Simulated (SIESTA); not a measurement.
## FeGe$_{2}$: 5 runs along one coordinate

System: FeGe$_{2}$ (I4/mcm, 6 atoms in the cell).
Method: Kohn-Sham DFT of a periodic cell, PBEsol, PseudoDojo 0.4 standard, converted to PSML, spin-polarised (SIESTA 5.4.2).

The 5 runs differ only in the geometry, by an even scaling of the cell at fixed fractional positions. The structure derives from a Materials Project entry.

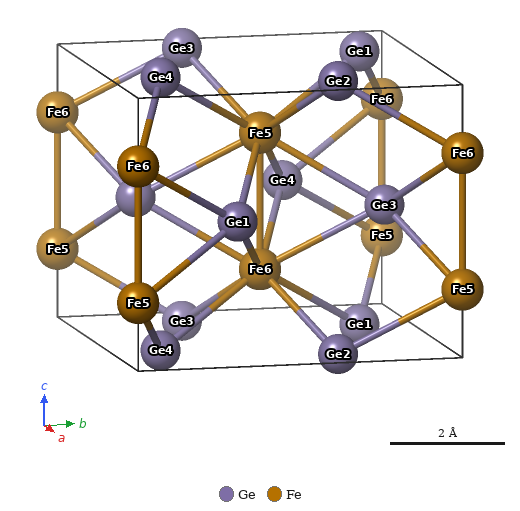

Figure 1. The structure of run 3 (ball-and-stick view of the cell 2 times as large as that of the calculation, set on its symmetry axes, seen slightly off an axis; atoms are numbered from 1 in the order of the input). An atom can appear more than once, as a periodic image.

**Input of run 3**
```
SystemName                      FeGe2
SystemLabel                     FeGe2
NumberOfSpecies                 2
NumberOfAtoms                   6
%block ChemicalSpeciesLabel
  1  32 Ge
  2  26 Fe
%endblock ChemicalSpeciesLabel

LatticeConstant                 1.0 Ang
%block LatticeVectors
    -2.9396931694     2.9396931694     2.4349501451
     2.9396931694    -2.9396931694     2.4349501451
     2.9396931694     2.9396931694    -2.4349501451
%endblock LatticeVectors
AtomicCoordinatesFormat         Fractional
%block AtomicCoordinatesAndAtomicSpecies
     0.8451073900     0.3451073900     0.1902147800  1  Ge
     0.6548926100     0.8451073900     0.5000000000  1  Ge
     0.3451073900     0.1548926100     0.5000000000  1  Ge
     0.1548926100     0.6548926100     0.8097852200  1  Ge
     0.2500000000     0.2500000000     0.0000000000  2  Fe
     0.7500000000     0.7500000000     0.0000000000  2  Fe
%endblock AtomicCoordinatesAndAtomicSpecies

%block kgrid.MonkhorstPack
    7   0   0  0.0
    0   7   0  0.0
    0   0   7  0.0
%endblock kgrid.MonkhorstPack
XC.Functional                   GGA
XC.Authors                      PBEsol
PAO.BasisSize                   DZP
PAO.EnergyShift                 0.003 Ry
Mesh.Cutoff                     800 Ry
Spin                            polarized
%block DM.InitSpin
    1   0.000
    2   0.000
    3   0.000
    4   0.000
    5   3.000
    6   3.000
%endblock DM.InitSpin
OccupationFunction              FD
ElectronicTemperature           0.05 eV
MaxSCFIterations                200
SCF.MustConverge                false
SCF.Mixer.Method                Pulay
SCF.Mixer.Weight                0.1
SCF.Mixer.History               10
SCF.DM.Tolerance                5.0e-05
SCF.H.Tolerance                 1.0e-03 eV
WriteForces                     true
Charge.Mulliken                 end
%block PAO.Basis
  Ge 4
  n=4 0 2
    5.960 0.000
  n=4 1 2
    8.130 0.000
  n=3 2 2
    3.189 0.000
  n=4 2 1
    8.130
  Fe 5
  n=3 0 2
    2.625 0.000
  n=4 0 2
    7.520 0.000
  n=3 1 2
    2.943 0.000
  n=4 1 1
    7.520
  n=3 2 2
    4.859 0.000
%endblock PAO.Basis
```

Command:
```bash
siesta FeGe2.fdf > FeGe2.out 2>&1
```

Lattice vectors (Å) and fractional positions of run 3:
```
  -2.939693    2.939693    2.434950
   2.939693   -2.939693    2.434950
   2.939693    2.939693   -2.434950
Ge  0.845107  0.345107  0.190215
Ge  0.654893  0.845107  0.500000
Ge  0.345107  0.154893  0.500000
Ge  0.154893  0.654893  0.809785
Fe  0.250000  0.250000  0.000000
Fe  0.750000  0.750000  0.000000
```

Run 4 has the same physical settings and fractional positions; its lattice vectors (Å) are:
```
  -2.959557    2.959557    2.451403
   2.959557   -2.959557    2.451403
   2.959557    2.959557   -2.451403
```

**Results, with one run withheld**

| run | volume per atom (Å³) | free energy per atom, from the lowest run given (meV) | pressure (GPa) |
| --- | --- | --- | --- |
| 1 | 13.456 | 4.91 | 4.40 |
| 2 | 13.742 | 0.00 | 1.20 |
| 3 | 14.028 | 0.30 | −1.43 |
| 4 | 14.315 | ? | ? |
| 5 | 14.601 | 13.00 | −5.60 |

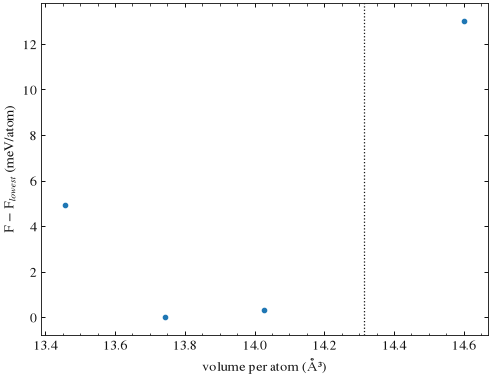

Figure 2. Free energy per atom of the runs given; the dotted line marks run 4.

Fit the runs given and predict run 4.

A quadratic polynomial in V^(−2/3) (the Birch–Murnaghan form), fitted to the 4 runs given, misses them by at most 0.12 meV per atom. With x = V^(−2/3) − 0.17260 Å⁻², it reads F = −0.2848 − 448.42 x + 4.05e+05 x² (meV per atom). At run 4 it gives 4.65 meV per atom, and the run itself gives 4.74. The slope of the fit gives a pressure −dF/dV of −3.62 GPa there, and the run prints −3.61 GPa. The fit has its minimum at 13.879 Å³ per atom, where V d²F/dV² gives 125 GPa. Cell shape and fractional positions are held, so this is the stiffness under even scaling; the relaxed bulk modulus wasn't computed.

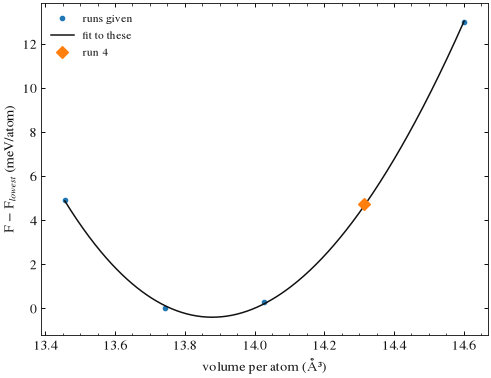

Figure 3. The fit and the withheld run.

**Some lines of the output (run 4)**
```
[...]
outcell: Cell volume (Ang**3)        :     85.8871
stepf: Fermi-Dirac step function
siesta: Etot    =    -16518.006278
siesta: FreeEng =    -16518.032826
        iscf     Eharris(eV)        E_KS(eV)     FreeEng(eV)     dDmax    Ef(eV) dHmax(eV)
siesta: E_KS(eV) =           -16522.4919
siesta: E_KS - E_eggbox =    -16522.4919
siesta: Etot    =    -16522.491874
siesta: FreeEng =    -16522.514945
siesta:         Fermi =      -5.302892
siesta: Cell volume =         85.887111 Ang**3
    Orbital volume contribution        =           6.626833 eV
```

Notes: Points of doubt noted for this run: mulliken charges of long orbitals. With a small basis of atomic orbitals these values can differ much from converged plane-wave results.

Cost: 5 timed runs behind this (PBEsol single point; inputs of 6 atoms) took 5.3 to 6.8 min of wall time each (median 6.3 min), on one thread of AMD EPYC 9R45 (Zen 5). Launch command of the longest: `siesta < FeGe2.fdf > FeGe2.out 2>&1`. The hosts were shared with other jobs.
